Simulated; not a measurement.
**BC+ (singlet): inputs that go wrong**

1 input is run for BC+ (singlet) as typed; the log has to tell whether the result can be used and what must change.

Computed with an electronic-structure code, Gaussian basis. Level: the settings change from run to run.

12 further runs of the same task are left out: 2 for a known fault of the program, 2 that didn't finish, 8 set aside as unsound or not needed. Runs told in other sessions of the task aren't counted.

**1. What is computed**

The geometry is a PBE0/def2-TZVP stationary point (not a proven minimum) of the parent state, kept for this charge and spin.

2 atoms, charge 1, spin multiplicity 1.

Atoms are counted from 1 here; the program's logs count them from 0.

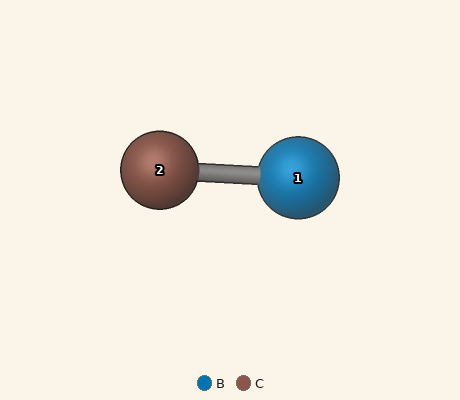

The structure; boron blue, carbon brown; atoms are numbered from 1 in the order of the file.

**2. Attempt 1**

File in.yaml:

```yaml
crystal:
  periodic: [false, false, false]
  atoms:
    - {symbol: B, position_ang: [0.000000, 0.000000, 0.000000]}
    - {symbol: C, position_ang: [0.000000, 0.000000, 1.488912]}
basis:
  gaussian: {orbitals: cc-pVDZ}
total_charge: 1
magnetization: {spin_polarized: false}
correlation: {method: mp2, frozen_orbitals: {B: 0}}
accuracy: high
```

The run is started by

```
$ dft run in.yaml --threads 1 --pin off --events-out ev --progress --plain --max-ram 2393MiB
```

Standard output:

```text
Functional definition: HF
  name "HF"
  cite "Fock, Z. Phys. 61, 126 (1930) doi:10.1007/BF01340294"
  parent pbe
  exchange = exact_x
  correlation = 0
Error: "frozen_orbitals" has no count for C
```

Wall time 0.03 s (1 thread of Intel Xeon at 2.60GHz, shared host).

**Diagnosis.** The run was refused. The frozen-orbital counts are incomplete or too large. To mend it, leave frozen_orbitals out, or give each element a count that its core has.

**3. How the runs ended**

```
attempt               level    ended                                                  cause    time
      1  MP2 on RHF/cc-pVDZ  refused  the frozen-orbital counts are incomplete or too large  0.03 s
```

1 refused.
